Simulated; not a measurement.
# C₃H₅N: one molecule under many settings

How do the results and run time of C₃H₅N respond when the settings are drawn wide?

Method: the settings change from run to run; program: unnamed code, Gaussian basis.

### 1 The relaxed structure

An earlier PBE0-D4 in a triple-zeta def2 set relaxation fixed the geometry.

SMILES `CC1=CN1`, 9 atoms, charge 0, spin multiplicity 1.

Atoms are counted from 1 here; the program's logs count them from 0.

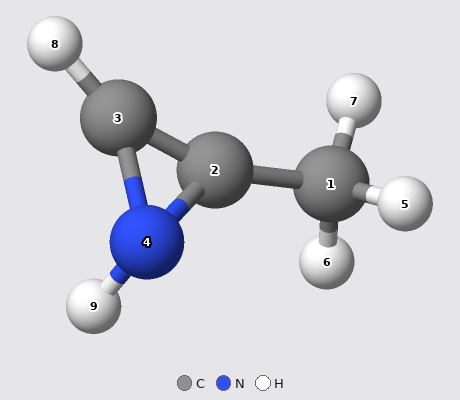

The structure; carbon grey, nitrogen blue, hydrogen white; atoms are numbered from 1 in the order of the file.

### 2 rPW86-PBE/STO-3G

Options: charge +1, multiplicity 2, atoms shaken by 0.08 Å, rVV10 dispersion.

File in.yaml:

```yaml
crystal:
  periodic: [false, false, false]
  atoms:
    - {symbol: C, position_ang: [0.072348, 1.176156, -0.754957]}
    - {symbol: C, position_ang: [0.216015, -0.227833, 0.067079]}
    - {symbol: C, position_ang: [0.447193, -1.223073, 0.559555]}
    - {symbol: N, position_ang: [-1.051190, -0.789357, 0.704692]}
    - {symbol: H, position_ang: [-0.580307, 1.037332, -1.632175]}
    - {symbol: H, position_ang: [-0.033056, 1.902360, -0.199502]}
    - {symbol: H, position_ang: [1.233736, 1.205445, -1.197083]}
    - {symbol: H, position_ang: [0.996159, -2.167623, 0.799899]}
    - {symbol: H, position_ang: [-1.158944, -0.614823, 1.693133]}
basis:
  gaussian: {orbitals: STO-3G}
total_charge: 1
magnetization: {spin_polarized: true, initial_magnetization: 1}
hamiltonian: {xc: {name: rPW86-PBE}, dispersion: rvv10}
output: {forces: true}
```

The run is started by

```sh
$ dft run in.yaml --threads 2 --pin off --events-out ev --progress --plain --max-ram 4352MiB
```

Output:

```text
Functional definition: rPW86-PBE+rVV10
  name "rPW86-PBE+rVV10"
  cite "Murray, Lee & Langreth, J. Chem. Theory Comput. 5, 2754 (2009) doi:10.1021/ct900365q"
  cite "Perdew, Burke & Ernzerhof, Phys. Rev. Lett. 77, 3865 (1996) doi:10.1103/PhysRevLett.77.3865"
  cite "Vydrov & Van Voorhis, J. Chem. Phys. 133, 244103 (2010) doi:10.1063/1.3521275"
  cite "Sabatini, Gorni & de Gironcoli, Phys. Rev. B 87, 041108(R) (2013) doi:10.1103/PhysRevB.87.041108"
  parent "pbe"
  exchange = rpw86_x
  correlation = pbe_c + rvv10(6.3, 0.0093)
342 factors; integrals over basis functions are off by at most 5.4e-5 eV
mean field evaluation 1: about -4615.4454 eV, gradient 1.1e1 eV
mean field evaluation 2: about -4612.3955 eV, gradient 2.6e1 eV
mean field evaluation 4: about -4616.3755 eV, gradient 1.3e0 eV
mean field evaluation 8: about -4616.2523 eV, gradient 9.7e-2 eV
mean field evaluation 16: about -4616.2523 eV, gradient 3.7e-5 eV
mean field -4616.25234992 eV, -169.6441448512 hartree, gradient 3.7e-5 eV, S^2 0.751749; 1 other end points of the search recorded, 0 dependent functions left out
the calculation of the forces begins
reference -4616.25241533 eV, -169.6441472552 hartree; 15, 14 occupied and 10, 11 virtual orbitals, 342 factors
Total energy: -4616.25241533 eV, -169.6441472552 hartree
Atom 0 at     0.072348     1.176156    -0.754957 Å, force     7.701352   -12.612554    -7.813825 eV/Å
Atom 1 at     0.216015    -0.227833     0.067079 Å, force    -7.035358    26.108000   -13.084791 eV/Å
Atom 2 at     0.447193    -1.223073     0.559555 Å, force     4.655063   -23.393588    10.469230 eV/Å
Atom 3 at    -1.051190    -0.789357     0.704692 Å, force     1.885787    -1.061033    -2.455756 eV/Å
Atom 4 at    -0.580307     1.037332    -1.632175 Å, force    -0.538336    -0.018253     0.056095 eV/Å
Atom 5 at    -0.033056     1.902360    -0.199502 Å, force    -2.102047     9.732163     7.758636 eV/Å
Atom 6 at     1.233736     1.205445    -1.197083 Å, force    -3.150592     0.445060     0.864519 eV/Å
Atom 7 at     0.996159    -2.167623     0.799899 Å, force     0.046472     0.570888     0.233755 eV/Å
Atom 8 at    -1.158944    -0.614823     1.693133 Å, force    -1.462340     0.229316     3.972137 eV/Å
Dipole moment:     0.102300    -0.232737     0.347773 e Å
```

It took 8.1 s on 2 threads of Intel Xeon at 2.50GHz, shared host.

Largest force 30.039 eV/Å, ⟨S²⟩ 0.752.

### 3 SPW92/pcseg-2

Set apart from the defaults: atoms shaken by 0.08 Å, a grid of angular degree 11, relativity set to none, the search for lower states set to off.

File in.yaml:

```yaml
crystal:
  periodic: [false, false, false]
  atoms:
    - {symbol: C, position_ang: [0.181922, 0.827903, -0.681359]}
    - {symbol: C, position_ang: [0.217032, -0.227043, 0.150673]}
    - {symbol: C, position_ang: [0.376025, -1.323273, 0.489880]}
    - {symbol: N, position_ang: [-1.070380, -0.934104, 0.698011]}
    - {symbol: H, position_ang: [-0.556449, 0.972835, -1.592128]}
    - {symbol: H, position_ang: [0.009987, 2.062070, -0.095301]}
    - {symbol: H, position_ang: [1.279060, 1.257607, -1.184006]}
    - {symbol: H, position_ang: [0.935282, -2.138127, 0.703278]}
    - {symbol: H, position_ang: [-1.198615, -0.616730, 1.689122]}
basis:
  gaussian: {orbitals: pcseg-2, final_grid: {core_spheres: 5, valence_spheres: 4, degree: 11}}
hamiltonian: {xc: {name: SPW92}, pseudopotentials: {relativity: none}}
scf: {lower_state_search: off}
```

The command is unchanged.

Output:

```text
Functional definition: SPW92
  name "SPW92"
  cite "Dirac, Proc. Camb. Phil. Soc. 26, 376 (1930) doi:10.1017/S0305004100016108"
  cite "Slater, Phys. Rev. 81, 385 (1951) doi:10.1103/PhysRev.81.385"
  cite "Perdew & Wang, Phys. Rev. B 45, 13244 (1992) doi:10.1103/PhysRevB.45.13244"
  exchange = slater_x
  correlation = pw_c
these checks for a lower state are left out or cut short: stability, starts, cluster_reference, orbital_swaps, neighbouring_geometries, increment
892 factors; their error is unknown
mean field evaluation 1: about -4619.9383 eV, gradient 8.3e1 eV
mean field evaluation 2: about -4541.6659 eV, gradient 1.7e2 eV
mean field evaluation 4: about -4635.0266 eV, gradient 2.5e1 eV
mean field evaluation 8: about -4636.3731 eV, gradient 5.0e-1 eV
mean field evaluation 16: about -4636.2929 eV, gradient 2.4e-3 eV
mean field -4636.29288898 eV, -170.3806210777 hartree, gradient 1.9e-6 eV, S^2 0.000000; 0 other end points of the search recorded, 0 dependent functions left out
reference -4636.29293242 eV, -170.3806226743 hartree; 15, 15 occupied and 175, 175 virtual orbitals, 892 factors
Total energy: -4636.29293242 eV, -170.3806226743 hartree
Checks for a lower state left out: stability, starts, cluster_reference, orbital_swaps, neighbouring_geometries, increment
```

Wall time 3.1 s (2 threads of Intel Xeon at 2.50GHz, shared host).

### 4 r2SCAN0/def2-mTZVP

This run has finite nuclei, D3(BJ) dispersion, relativity set to none.

File in.yaml:

```yaml
crystal:
  periodic: [false, false, false]
  atoms:
    - {symbol: C, position_ang: [0.188459, 1.021799, -0.767777]}
    - {symbol: C, position_ang: [0.071321, -0.188991, 0.034288]}
    - {symbol: C, position_ang: [0.402689, -1.302513, 0.551775]}
    - {symbol: N, position_ang: [-1.046912, -0.920126, 0.712899]}
    - {symbol: H, position_ang: [-0.568091, 1.009647, -1.558653]}
    - {symbol: H, position_ang: [0.002651, 1.910481, -0.156970]}
    - {symbol: H, position_ang: [1.178643, 1.103254, -1.217583]}
    - {symbol: H, position_ang: [1.022256, -2.159719, 0.735535]}
    - {symbol: H, position_ang: [-1.162416, -0.520131, 1.649485]}
basis:
  gaussian: {orbitals: def2-mTZVP, nuclear_model: gaussian}
hamiltonian: {xc: {name: r2SCAN0}, dispersion: d3bj, pseudopotentials: {relativity: none}}
```

Launched as before.

Output:

```text
Warning: the engine holds no damping parameters fitted to this dispersion correction and functional, so the run takes those fitted to r2scan0 beside the three-body term, which d3bj leaves out (hamiltonian.dispersion, under Limitations)
Functional definition: r2SCAN0
  name "r2SCAN0"
  cite "Bursch, Neugebauer, Ehlert & Grimme, J. Chem. Phys. 156, 134105 (2022) doi:10.1063/5.0086040"
  cite "Furness, Kaplan, Ning, Perdew & Sun, J. Phys. Chem. Lett. 11, 8208 (2020) doi:10.1021/acs.jpclett.0c02405"
  cite "Furness, Kaplan, Ning, Perdew & Sun, J. Phys. Chem. Lett. 11, 9248 (2020) doi:10.1021/acs.jpclett.0c03077"
  parent r2scan
  parameter a = 0.25
  parameter k0 = 0.174
  parameter k1 = 0.065
  parameter a1 = 4.9479
  exchange = (1 - a)*r2scan_x(k0 = k0, k1 = k1, a1 = a1) + a*exact_x
  correlation = r2scan_c
910 factors; their error is unknown
mean field evaluation 1: about -4670.5846 eV, gradient 5.3e1 eV
mean field evaluation 2: about -4669.9172 eV, gradient 5.6e1 eV
mean field evaluation 4: about -4676.8247 eV, gradient 2.7e0 eV
mean field evaluation 8: about -4676.8194 eV, gradient 3.9e-1 eV
mean field evaluation 16: about -4676.8198 eV, gradient 2.2e-5 eV
mean field -4676.81975062 eV, -171.8699557730 hartree, gradient 2.2e-5 eV, S^2 0.000000; 0 other end points of the search recorded, 0 dependent functions left out
reference -4676.81975910 eV, -171.8699560845 hartree; 15, 15 occupied and 76, 76 virtual orbitals, 910 factors
Total energy: -4676.86323187 eV, -171.8715536794 hartree
```

It took 4.4 s on 2 threads of Intel Xeon at 2.50GHz, shared host.

### 5 B3LYP/def2-mTZVPP

Options: unrestricted orbitals, coordinates scaled by 0.96.

File in.yaml:

```yaml
crystal:
  periodic: [false, false, false]
  atoms:
    - {symbol: C, position_ang: [0.180921, 0.980927, -0.737066]}
    - {symbol: C, position_ang: [0.068468, -0.181431, 0.032917]}
    - {symbol: C, position_ang: [0.386582, -1.250412, 0.529704]}
    - {symbol: N, position_ang: [-1.005035, -0.883321, 0.684383]}
    - {symbol: H, position_ang: [-0.545367, 0.969261, -1.496307]}
    - {symbol: H, position_ang: [0.002545, 1.834061, -0.150691]}
    - {symbol: H, position_ang: [1.131497, 1.059124, -1.168880]}
    - {symbol: H, position_ang: [0.981366, -2.073330, 0.706114]}
    - {symbol: H, position_ang: [-1.115919, -0.499326, 1.583506]}
basis:
  gaussian: {orbitals: def2-mTZVPP}
magnetization: {spin_polarized: true, initial_magnetization: 0}
hamiltonian: {xc: {name: B3LYP}}
```

Launched as before.

Output:

```text
Functional definition: B3LYP
  name "B3LYP"
  cite "Stephens, Devlin, Chabalowski & Frisch, J. Phys. Chem. 98, 11623 (1994) doi:10.1021/j100096a001"
  cite "Becke, Phys. Rev. A 38, 3098 (1988) doi:10.1103/PhysRevA.38.3098"
  cite "Lee, Yang & Parr, Phys. Rev. B 37, 785 (1988) doi:10.1103/PhysRevB.37.785"
  cite "Vosko, Wilk & Nusair, Can. J. Phys. 58, 1200 (1980) doi:10.1139/p80-159"
  parameter a0 = 0.2
  parameter ax = 0.72
  parameter ac = 0.81
  exchange = (1 - a0 - ax)*slater_x + ax*b88_x + a0*exact_x
  correlation = (1 - ac)*vwn_rpa_c + ac*lyp_c
996 factors; their error is unknown
mean field evaluation 1: about -4670.8283 eV, gradient 4.6e1 eV
mean field evaluation 2: about -4664.6725 eV, gradient 5.8e1 eV
mean field evaluation 4: about -4680.1217 eV, gradient 3.9e0 eV
mean field evaluation 8: about -4680.1825 eV, gradient 2.1e-1 eV
mean field -4680.18269862 eV, -171.9935418327 hartree, gradient 5.1e-5 eV, S^2 0.000000; 0 other end points of the search recorded, 0 dependent functions left out
reference -4680.18290906 eV, -171.9935495659 hartree; 15, 15 occupied and 91, 91 virtual orbitals, 996 factors
Total energy: -4680.18290906 eV, -171.9935495659 hartree
```

Wall time 6 s (2 threads of Intel Xeon at 2.50GHz, shared host).

⟨S²⟩ 0.000.

### 6 r2SCAN50/def2-TZVPP

File in.yaml:

```yaml
crystal:
  periodic: [false, false, false]
  atoms:
    - {symbol: C, position_ang: [0.188459, 1.021799, -0.767777]}
    - {symbol: C, position_ang: [0.071321, -0.188991, 0.034288]}
    - {symbol: C, position_ang: [0.402689, -1.302513, 0.551775]}
    - {symbol: N, position_ang: [-1.046912, -0.920126, 0.712899]}
    - {symbol: H, position_ang: [-0.568091, 1.009647, -1.558653]}
    - {symbol: H, position_ang: [0.002651, 1.910481, -0.156970]}
    - {symbol: H, position_ang: [1.178643, 1.103254, -1.217583]}
    - {symbol: H, position_ang: [1.022256, -2.159719, 0.735535]}
    - {symbol: H, position_ang: [-1.162416, -0.520131, 1.649485]}
basis:
  gaussian: {orbitals: def2-TZVPP}
hamiltonian: {xc: {name: r2SCAN50}}
output: {forces: true}
```

Same command.

Output:

```text
Functional definition: r2SCAN50
  name "r2SCAN50"
  cite "Bursch, Neugebauer, Ehlert & Grimme, J. Chem. Phys. 156, 134105 (2022) doi:10.1063/5.0086040"
  cite "Furness, Kaplan, Ning, Perdew & Sun, J. Phys. Chem. Lett. 11, 8208 (2020) doi:10.1021/acs.jpclett.0c02405"
  cite "Furness, Kaplan, Ning, Perdew & Sun, J. Phys. Chem. Lett. 11, 9248 (2020) doi:10.1021/acs.jpclett.0c03077"
  parent r2scan
  parameter a = 0.5
  parameter k0 = 0.174
  parameter k1 = 0.065
  parameter a1 = 4.9479
  exchange = (1 - a)*r2scan_x(k0 = k0, k1 = k1, a1 = a1) + a*exact_x
  correlation = r2scan_c
1127 factors; their error is unknown
mean field evaluation 1: about -4672.4303 eV, gradient 4.5e1 eV
mean field evaluation 2: about -4673.9038 eV, gradient 3.7e1 eV
mean field evaluation 4: about -4676.8488 eV, gradient 2.0e0 eV
mean field evaluation 8: about -4676.8591 eV, gradient 4.4e-2 eV
mean field evaluation 16: about -4676.8836 eV, gradient 5.0e-5 eV
mean field -4676.88362028 eV, -171.8723029396 hartree, gradient 5.1e-5 eV, S^2 0.000000; 0 other end points of the search recorded, 0 dependent functions left out
the calculation of the forces begins
reference -4676.88362653 eV, -171.8723031695 hartree; 15, 15 occupied and 179, 179 virtual orbitals, 1127 factors
Total energy: -4676.88362653 eV, -171.8723031695 hartree
Atom 0 at     0.188459     1.021799    -0.767777 Å, force    -0.022271     0.162944    -0.092601 eV/Å
Atom 1 at     0.071321    -0.188991     0.034288 Å, force    -0.009094    -0.880158     0.447603 eV/Å
Atom 2 at     0.402689    -1.302513     0.551775 Å, force    -0.393958     0.673659    -0.332552 eV/Å
Atom 3 at    -1.046912    -0.920126     0.712899 Å, force     0.593547     0.336528     0.319235 eV/Å
Atom 4 at    -0.568091     1.009647    -1.558653 Å, force     0.243039    -0.020993     0.258186 eV/Å
Atom 5 at     0.002651     1.910481    -0.156970 Å, force     0.061005    -0.297895    -0.175737 eV/Å
Atom 6 at     1.178643     1.103254    -1.217583 Å, force    -0.311149    -0.041699     0.153033 eV/Å
Atom 7 at     1.022256    -2.159719     0.735535 Å, force    -0.217825     0.290787    -0.047678 eV/Å
Atom 8 at    -1.162416    -0.520131     1.649485 Å, force     0.056706    -0.223174    -0.529489 eV/Å
Dipole moment:     0.377021     0.283460     0.006845 e Å
```

It took 13 s on 2 threads of Intel Xeon at 2.50GHz, shared host.

Largest force 0.987 eV/Å, dipole 2.27 D.

(Continued in part 2 of 2.)
